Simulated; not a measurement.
# NaF (Villiaumite, Fm-3m): thermal expansion from first principles

Wanted: α(T), C_P(T) and B(T) of NaF (Villiaumite) in the quasi-harmonic approximation.

What experiment has found for this phase:
- volume expansion coefficient 95.1 1e-6/K and heat capacity C_P per formula unit 46.9 J/mol/K near room temperature (given in “High-Throughput Prediction of Finite-Temperature Properties using the Quasi-Harmonic Approximation”, 2016, arXiv:1603.06924)
- volume expansion coefficient 102.6 1e-6/K near room temperature (given in “Descriptors for thermal expansion in solids”, 2017, arXiv:1701.03966)

Program: an electronic-structure code. Level of theory: DFT LDA, scalar-relativistic, plane waves, PAW, in the first sound run; inputs show where later runs differ. Results are calculated unless marked as measured.

**1. Set-up**

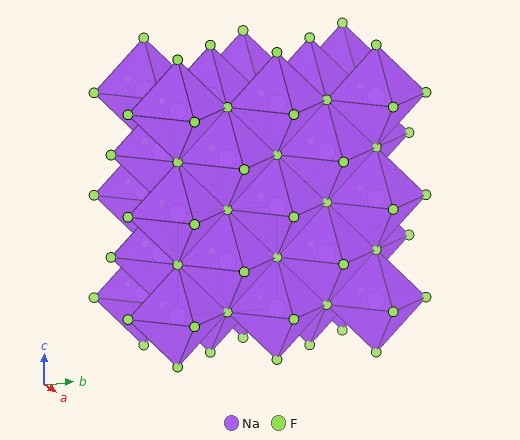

Start, viewed slightly off an axis; sodium purple, fluorine green. 1×2×2 cells are drawn. This picture shows the conventional cell, with its axes. Some periodic images of atoms are drawn too.

**2. A first coarse run**

Before spending time, one coarse run tells the gap and the pressure of the starting cell.

Input file input.yaml:

```yaml
crystal:
  lattice:
    - [0.0, 2.32, 2.32]
    - [2.32, 0.0, 2.32]
    - [2.32, 2.32, 0.0]
  atoms:
    - { symbol: Na, position: [0.0, 0.0, 0.0] }
    - { symbol: F, position: [0.5, 0.5, 0.5] }
kpoints:
  mp_grid: { grid: [6, 6, 6] }
hamiltonian:
  xc: lda
scf:
  occupations: { method: gaussian, width: 0.1 }
  lower_state_search: "off"
output:
  forces: true
  stress: true
  eigenvalues: true
```

Launch:

```sh
$ dft run input.yaml --threads 4 --pin off --max-ram 16384MiB --backend cpu --events-out ev --progress --plain --runs-dir out
```

Numbers of over 12 decimals in the logs are rounded to 6 here.

The log of the run:

```text
Engine: dft, aarch64-unknown-linux-gnu
Pseudopotentials: kind: paw
Pseudopotential: Na, paw, valence charge 9, recommended cutoff 420 eV (normal), Na.paw
Pseudopotential: F, paw, valence charge 7, recommended cutoff 420 eV (normal), F.paw
Functional definition: SPW92
  exchange = slater_x
  correlation = pw_c
Crystal: 2 atoms, lattice volume = 24.974 Å³
Basis set: ecut = 420 eV, 531 PW (Γ)
Bands: 12, of which v1, the nominal top of the filled ones, is band 8 counted from 1 (7 counted from 0)
Symmetry: 48 space group operations
Space group: Fm-3m (ITA 225), of the structure as read, at distance tolerance 2.9e-5 Å
k-points: 16 of 216
Non-local potential: Na, projectors of the file, l = 0: 3, l = 1: 2, l = 2: 1
Non-local potential: F, projectors of the file, l = 0: 2, l = 1: 2, l = 2: 1
PAW form: soft (Blöchl's): semilocal exchange-correlation on the pseudo side does not see the compensation charge
PAW frozen core: Na, regenerated for the run's functional, and the local potential with it (the file was generated under x = pbe(κ = 0.804, μ = 0.219515), c = pbe(β = 0.066725))
PAW frozen core: F, regenerated for the run's functional, and the local potential with it (the file was generated under x = pbe(κ = 0.804, μ = 0.219515), c = pbe(β = 0.066725))
PAW one-centre angular grid: Na, 110 points (default); XC on 64 Gauss nodes
PAW one-centre angular grid: F, 110 points (default); XC on 64 Gauss nodes
Initial density: superposition of atomic densities (neutral atoms: chi_scale 0, normalization atom), corrected by the library's trained network
Initial wavefunctions: pseudopotential atomic-orbital guess
Functional: x = slater, c = lda
SCF iter   1: F=—  HF=-2263.082490 eV  |F-HF|=—  |Δ(HF+E_count)|=         —  Δρ=1.89e-2  dr2=6.27e-2  ethr=1.77e-3  ⟨swp⟩=5.0  Hψ=1033  notcnv=0
preconditioner: auto → none  [insulator: Δε(μ)=5.678 eV  Ē_g=25.662 eV  σ=0.100 eV  W_gap=1.00  n_scr=8 (ndim 8)  ℏωp=27.8 eV  f_vac=0.108  D(μ)=0.00/eV (n_scr^D=0)  ε∞_Penn≈2.2]
SCF iter   2: F=—  HF=-2263.063561 eV  |F-HF|=—  |Δ(HF+E_count)|=   1.89e-2  Δρ=1.02e-2  dr2=1.22e-2  ethr=3.92e-4  ⟨swp⟩=2.0  Hψ=431  notcnv=0
SCF iter   3: F=—  HF=-2263.059674 eV  |F-HF|=—  |Δ(HF+E_count)|=   3.89e-3  Δρ=1.42e-3  dr2=3.68e-4  ethr=7.64e-5  ⟨swp⟩=2.0  Hψ=282  notcnv=0
SCF iter   4: F=—  HF=-2263.059527 eV  |F-HF|=—  |Δ(HF+E_count)|=   1.47e-4  Δρ=4.42e-4  dr2=1.57e-5  ethr=2.30e-6  ⟨swp⟩=2.1  Hψ=318  notcnv=0
SCF iter   5: F=—  HF=-2263.059524 eV  |F-HF|=—  |Δ(HF+E_count)|=   3.36e-6  Δρ=4.02e-5  dr2=2.93e-7  ethr=9.84e-8  ⟨swp⟩=2.0  Hψ=242  notcnv=0
SCF iter   6: F=-2263.059524 eV  HF=-2263.059524 eV  |F-HF|=2.25e-9  |Δ(HF+E_count)|=   5.95e-8  Δρ=4.09e-6  dr2=2.51e-9  ethr=6.25e-10  ⟨swp⟩=4.9  Hψ=791  notcnv=0
SCF 1 converged in 6 iterations: F = -2263.059524 eV  dr2 = 2.51e-9
  greatest PAW one-centre occupation: 0.999 electrons in one spin orbital (limit 2), on the Na atom at site 0 (counted from 0), in its partial waves of l = 0
SCF converged after 6 iterations
Free energy (F): -2263.059524 eV
Harris-Foulkes:  -2263.059524 eV  (|F-HF|=2.25e-9)
Internal energy: -2263.059524 eV  (E = F + TS)
E sigma→0 (E₀):  -2263.059524 eV
Fermi energy:    3.524330 eV
--- Per-component energies (eV) ---
  E_band       = -237.960071
  E_kinetic    = 326.876782
  E_local      = -1692.918076  (includes V_loc(G=0)·N_el)
  E_nonlocal   = 192.419376
  E_hartree    = 597.257191
  E_xc         = -116.991909
  E_vxc        = -151.724471  (∫ρ·V_xc dr)
  E_paw        = -432.048104  (= ΣΔE_a)
  E_vpaw       = -107.128540  (= ΣTr[D̂ρ^β])
  E_aug_tail   = 0.001975  (compensation charges beyond the density's cutoff)
  E_ewald      = -1137.910901
  E_core_change = 0.254142  (= ΣΔE_core)
  E_smearing   = -0.000000  (= −TS)
  E_closure    = 0.000000  (closes the sum)
  Σ components = -2263.059524   (vs F -2263.059524, Δ=0.00e0)
--- Forces (eV/Å), atoms counted from 1 ---
  atom   1  Na    -0.00000000     0.00000000    -0.00000000
  atom   2  F      0.00000000     0.00000000    -0.00000000
  max |Σ_I F_I| component: 2.63e-29 eV/Å
--- Stress (GPa, compression-positive) ---
       -4.470412       0.000000      -0.000000
       -0.000000      -4.470412       0.000000
       -0.000000       0.000000      -4.470412
  P = ⅓ Tr σ = -4.4704 GPa (-44.704 kbar)
--- Band table (eV; the first three rows and the last of 16) ---
  k-point 0: bands = [... 4 lower, -18.2153, 0.5448, 0.5448, 0.5448, 6.5020, 19.0768, 19.0768, 19.0768]
  k-point 1: bands = [... 4 lower, -17.7883, 0.0386, 0.4788, 0.4788, 7.4358, 16.5949, 19.4762, 19.4762]
  k-point 2: bands = [... 4 lower, -17.4391, -0.7602, 0.3490, 0.3490, 9.4047, 14.1025, 20.0977, 20.0977]
  k-point 15: bands = [... 4 lower, -17.6695, -0.5741, -0.1251, -0.0012, 13.3043, 13.3652, 14.7456, 17.8629]
```

Wall time 0.71 s (4 threads of Arm Neoverse V2, shared host); peak memory 0.23 GiB.

In the SCF lines HF is the Harris–Foulkes energy and dr2 the Hartree energy of the density residual, in eV; the loop may stop once dr2 is under the threshold and the program's other checks hold. Hψ counts applications of the Hamiltonian.

A gap read on the k-mesh alone can miss the band edges.

This step gave:

```
pressure          : -4.470 GPa
gap on the k-mesh : 5.957 eV
volume per atom   : 12.49 Å³/atom
```

The start is under -4.5 GPa at this level and looks like an insulator or semiconductor on this mesh.

**3. Relaxation**

Phonons are second derivatives about a minimum, so cell and atoms are relaxed first, inside the symmetry of the start.

input.yaml, the sections that differ from step 2:

```yaml
kpoints:
  mp_grid: { grid: [8, 8, 8] }
scf:
  occupations: { method: gaussian, width: 0.02 }
  lower_state_search: "off"
relax:
  adjacent_minimum: "off"
  f_tol: 0.005
  max_steps: 80
  cell: { stress_tol: 0.05 }
# crystal, hamiltonian, output: as in step 2
```

The log of the run:

```text
[...]
Crystal: 2 atoms, lattice volume = 24.974 Å³
Basis set: ecut = 420 eV, 531 PW (Γ)
Bands: 12, of which v1, the nominal top of the filled ones, is band 8 counted from 1 (7 counted from 0)
Symmetry: 48 space group operations
[...]
k-points: 29 of 512
[...]
SCF iter   1: F=—  HF=-2263.082234 eV  |F-HF|=—  |Δ(HF+E_count)|=         —  Δρ=1.89e-2  dr2=6.27e-2  ethr=1.77e-3  ⟨swp⟩=5.8  Hψ=1939  notcnv=0
[...]
SCF iter   6: F=-2263.059272 eV  HF=-2263.059272 eV  |F-HF|=2.76e-9  |Δ(HF+E_count)|=   5.94e-8  Δρ=4.41e-6  dr2=3.04e-9  ethr=6.25e-10  ⟨swp⟩=5.0  Hψ=1479  notcnv=0
SCF 1 converged in 6 iterations: F = -2263.059272 eV  dr2 = 3.04e-9
[...]
relax step   1: F+E_penalty+E_count = -2263.05927236 eV  Δ(F+E_penalty+E_count) = +0.000e0 eV  max|allowed force component| = 2.240e-29 eV/Å  Δτ_max = 0.0000 Å  P = -4.472 GPa  Ω = 24.974 Å³  (6 SCF iters, dr2 threshold 1.00e-7 eV, accepted)
Crystal: 2 atoms, lattice volume = 24.174 Å³
Basis set: ecut = 420 eV, 459 PW (Γ)
[...]
iter 1 solved again at ethr=1.47e-5 eV; its pass at ethr=3.10e-3 eV (dr2=2.35e-3 eV) is discarded
[...]
SCF iter   5: F=-2263.081200 eV  HF=-2263.081200 eV  |F-HF|=7.78e-9  |Δ(HF+E_count)|=   1.70e-6  Δρ=2.71e-5  dr2=1.06e-7  ethr=1.25e-9  ⟨swp⟩=3.3  Hψ=1520  notcnv=0
SCF 2 converged in 5 iterations: F = -2263.081200 eV  dr2 = 1.06e-7
relax step   2: F+E_penalty+E_count = -2263.08119993 eV  Δ(F+E_penalty+E_count) = -2.193e-2 eV  max|allowed force component| = 5.627e-29 eV/Å  Δτ_max = 0.0000 Å  P = -2.853 GPa  Ω = 24.174 Å³  energy of the carried Pulay correction = +3.531e-3 eV  (5 SCF iters, dr2 threshold 2.00e-7 eV, accepted)
Crystal: 2 atoms, lattice volume = 22.881 Å³
[...]
SCF iter   6: F=-2263.097819 eV  HF=-2263.097819 eV  |F-HF|=1.17e-10  |Δ(HF+E_count)|=   2.61e-8  Δρ=4.06e-6  dr2=2.19e-9  ethr=1.25e-9  ⟨swp⟩=5.0  Hψ=1573  notcnv=0
SCF 3 converged in 6 iterations: F = -2263.097819 eV  dr2 = 2.19e-9
relax step   3: F+E_penalty+E_count = -2263.09781860 eV  Δ(F+E_penalty+E_count) = -1.662e-2 eV  max|allowed force component| = 1.070e-29 eV/Å  Δτ_max = 0.0000 Å  P = +0.346 GPa  Ω = 22.881 Å³  energy of the carried Pulay correction = +9.480e-3 eV  (6 SCF iters, dr2 threshold 2.00e-7 eV, accepted)
[...]
relax step   4: F+E_penalty+E_count = -2263.09732431 eV  Δ(F+E_penalty+E_count) = +4.943e-4 eV  max|allowed force component| = 2.069e-29 eV/Å  Δτ_max = 0.0000 Å  P = -0.024 GPa  Ω = 23.014 Å³  energy of the carried Pulay correction = +8.853e-3 eV  (5 SCF iters, dr2 threshold 2.00e-7 eV, accepted)
[...]
relax step   5: F+E_penalty+E_count = -2263.09201773 eV  Δ(F+E_penalty+E_count) = +5.307e-3 eV  max|allowed force component| = 1.021e-29 eV/Å  Δτ_max = 0.0000 Å  P = -0.509 GPa  Ω = 23.014 Å³  stress off target by 5.09e-1 GPa  SCF on the basis re-selected at this cell (its energy is not comparable with the rows above)  (6 SCF iters)
[...]
relax step   6: F+E_penalty+E_count = -2263.09310627 eV  Δ(F+E_penalty+E_count) = -1.089e-3 eV  max|allowed force component| = 1.155e-29 eV/Å  Δτ_max = 0.0000 Å  P = -0.003 GPa  Ω = 22.836 Å³  energy of the carried Pulay correction = +8.019e-4 eV  (5 SCF iters, dr2 threshold 2.00e-7 eV, accepted)
[...]
SCF iter   5: F=-2263.092405 eV  HF=-2263.092405 eV  |F-HF|=2.73e-12  |Δ(HF+E_count)|=  8.19e-12  Δρ=1.95e-7  dr2=2.35e-12  ethr=1.00e-12  ⟨swp⟩=5.0  Hψ=1229  notcnv=0
SCF 7 converged in 5 iterations: F = -2263.092405 eV  dr2 = 2.35e-12
relax step   7: F+E_penalty+E_count = -2263.09240455 eV  Δ(F+E_penalty+E_count) = +7.017e-4 eV  max|allowed force component| = 1.070e-29 eV/Å  Δτ_max = 0.0000 Å  P = -0.042 GPa  Ω = 22.836 Å³  stress off target by 4.20e-2 GPa  SCF on the basis re-selected at this cell (its energy is not comparable with the rows above)  (5 SCF iters)
[...]
SCF converged after 5 iterations
Free energy (F): -2263.092405 eV
[...]
Internal energy: -2263.092405 eV  (E = F + TS)
E sigma→0 (E₀):  -2263.092405 eV
Fermi energy:    4.473698 eV
[...]
--- Stress (GPa, compression-positive) ---
       -0.042013      -0.000000      -0.000000
       -0.000000      -0.042013      -0.000000
       -0.000000      -0.000000      -0.042013
  P = ⅓ Tr σ = -0.0420 GPa (-0.420 kbar)
--- Band table (eV; the first three rows and the last of 29) ---
  k-point 0: bands = [... 4 lower, -17.2983, 1.2460, 1.2460, 1.2460, 7.7013, 20.3966, 20.3966, 20.3966]
  k-point 1: bands = [... 4 lower, -17.0514, 0.8999, 1.1997, 1.1997, 8.2867, 18.6101, 20.6727, 20.6727]
  k-point 2: bands = [... 4 lower, -16.7160, 0.2002, 1.0880, 1.0880, 9.6655, 16.5236, 21.3116, 21.3116]
  k-point 28: bands = [... 4 lower, -16.7580, 0.2379, 0.2379, 0.5731, 14.6204, 14.6204, 17.0579, 18.7937]
--- Relaxed structure (5 steps of the walk, 5 accepted, 2 SCFs on fresh bases) ---
  F+E_penalty+E_count = -2263.09240455 eV   max|allowed force component| = 1.070e-29 eV/Å   (the final SCF, on the basis selected at the relaxed cell)
  cell:  # Å, volume = 22.8360 Å³
    - [0, 2.251800, 2.251800]
    - [2.251800, 0, 2.251800]
    - [2.251800, 2.251800, 0]
  atoms:
    - { symbol: Na, position: [0, 0, 0] }
    - { symbol: F, position: [0.5, 0.5, 0.5] }
```

Elapsed: 1.6 s, on 4 threads; peak memory 0.27 GiB; 4.7 s of CPU time.

Relaxation path:

```
step  energy less that of the first step (eV)  largest force component (eV/Å)  pressure (GPa)  volume (Å³)
   1                                   0.0000                          0.0000           -4.47        24.97
   2                                  -0.0219                          0.0000           -2.85        24.17
   3                                  -0.0385                          0.0000            0.35        22.88
   4                                  -0.0381                          0.0000           -0.02        23.01
  5*                                  -0.0327                          0.0000           -0.51        23.01
   6                                  -0.0338                          0.0000            0.00        22.84
  7*                                  -0.0331                          0.0000           -0.04        22.84
```

Relaxation steps marked * repeat the geometry before them on a plane-wave basis chosen anew for their cell, so energy and pressure can jump there.

The run keeps the 48 symmetry operations that it works with, so distortions that break them were not tested.

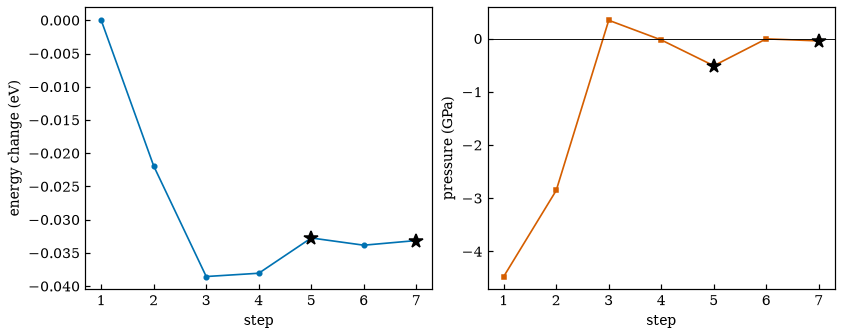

Energy and pressure along the relaxation. Stars mark steps on a basis chosen anew.

```
conventional cell, symmetrised  before  after  change
                         a (Å)   4.640  4.504  -2.9 %
                         b (Å)   4.640  4.504  -2.9 %
                         c (Å)   4.640  4.504  -2.9 %
              volume (Å³/atom)   12.49  11.42  -8.6 %
```

Final coordinates:

```cif
data_structure
_symmetry_space_group_name_H-M 'P 1'
_symmetry_Int_Tables_number 1
_cell_length_a 3.1845
_cell_length_b 3.1845
_cell_length_c 3.1845
_cell_angle_alpha 60.000
_cell_angle_beta 60.000
_cell_angle_gamma 60.000
_cell_volume 22.84
loop_
_atom_site_label
_atom_site_type_symbol
_atom_site_fract_x
_atom_site_fract_y
_atom_site_fract_z
_atom_site_occupancy
Na1 Na 0.00000 0.00000 0.00000 1
F2 F 0.50000 0.50000 0.50000 1
```

Numbers from this step:

| Property | Result |
| --- | --- |
| pressure | -0.04201 GPa |
| gap on the k-mesh | 6.455 eV |
| volume per atom | 11.42 Å³/atom |

The relaxation ends with a pressure of -0.04 GPa.

(Part 1 of 5 ends here.)

[Logs are printed without paths, hosts, clocks, repeated set-up lines and the standing remarks that a program may print on its own settings, such as how far it seeks lower states.]

[Hosts, paths, dates, database ids (printed as entryN), source tags and the programs' standing remarks are cut or masked in the printed files.]

[A step with changed settings may run another functional than the one named; its input shows which.]
